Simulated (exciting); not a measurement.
Consider TiZnO3, space group R-3.

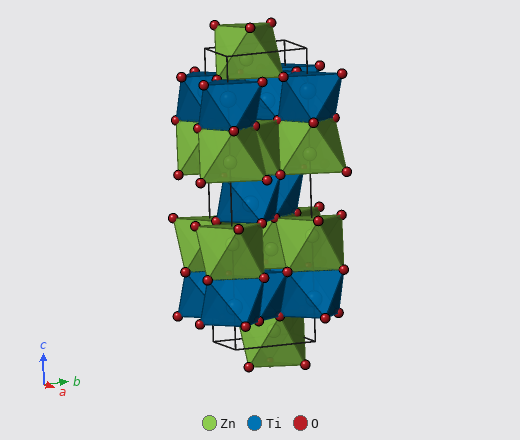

The structure (zinc green, titanium blue, oxygen red). Some periodic images of atoms are drawn too.

```xyz
10
Lattice="2.5646 1.4807 4.6946 -2.5646 1.4807 4.6946 0.0000 -2.9613 4.6946" Properties=species:S:1:pos:R:3 pbc="T T T"
Zn    0.0000    0.0000    5.0797
Zn    0.0000    0.0000    9.0042
Ti    0.0000    0.0000    2.0506
Ti    0.0000    0.0000   12.0332
O     0.8712    1.6469    5.9327
O     0.9906   -1.5779    5.9327
O    -1.8618   -0.0690    5.9327
O    -0.9906    1.5779    8.1511
O    -0.8712   -1.6469    8.1511
O     1.8618    0.0690    8.1511
```

Absorber: atom 5, with 1 Ti at 1.89 Å, 1 Zn at 2.05 Å, 1 Ti at 2.11 Å and 1 Zn at 2.26 Å (4-fold, site symmetry 1). Method: exciting, all-electron LAPW+lo, LDA, exchange and screened direct term (singlet BSE), 3×3×3 shifted k points, 47 conduction bands, |G+q| up to 3 bohr⁻¹, full RPA screening with nempty = 78, Lorentzian half width 0.45 eV.

Question: What does the O K spectrum look like, and is there a bound core exciton?

Bound core exciton? Yes on this mesh: the first bright state (over 5 % of the brightest) lies at -1.29 eV from the Kohn–Sham onset. Maxima (height): -1.2 eV (0.96), 1.6 eV (1.00), 3.2 eV (0.65), 5.9 eV (0.58), 7.4 eV (0.54), 8.8 eV (0.52) and 10.6 eV (0.54); 3 lower ones aren't listed.

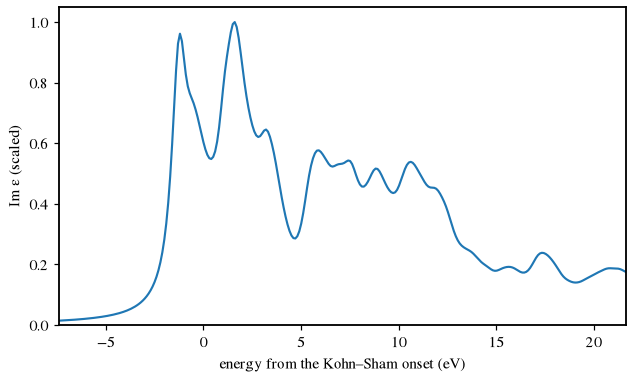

Energy from the Kohn–Sham onset, core level to the lowest empty state found on the meshes used; Im ε in relative units.

With 27 k points the binding energies are rough, and fine structure above the first lines is partly noise of the mesh. Exchange and the short-range direct term aren't converged in the kernel cutoff. The zero comes from the shifted mesh, which comes near the band minimum without meeting it. The structure is a Materials Project entry, computed there, and may be a hypothetical form.

Wall times in the study that this comes from, which may hold more runs than are used here (exciting, LDA, LAPW, TiZnO3, 10 atoms, k-mesh 3×3×3), all on 2 MPI ranks of Intel Xeon at 2.50GHz (Skylake/Cascade Lake), shared host:

| run | empty bands | runs | wall time |
| --- | --- | --- | --- |
| SCF | – | 2 | 6.3 to 8.1 min each |
| core-level BSE | 47 | 1 | 1.6 h |

Each time is that of one step. Some steps read the files of earlier runs, which need not all be listed here.

[Banner, clock and machine lines of the logs are left out without a mark of their own.]

[Logs are printed without paths, hosts, clocks, repeated set-up lines and the standing remarks that a program may print on its own settings, such as how far it seeks lower states.]

[Hosts, paths, dates, database ids (printed as entryN), source tags and the programs' standing remarks are cut or masked in the printed files.]
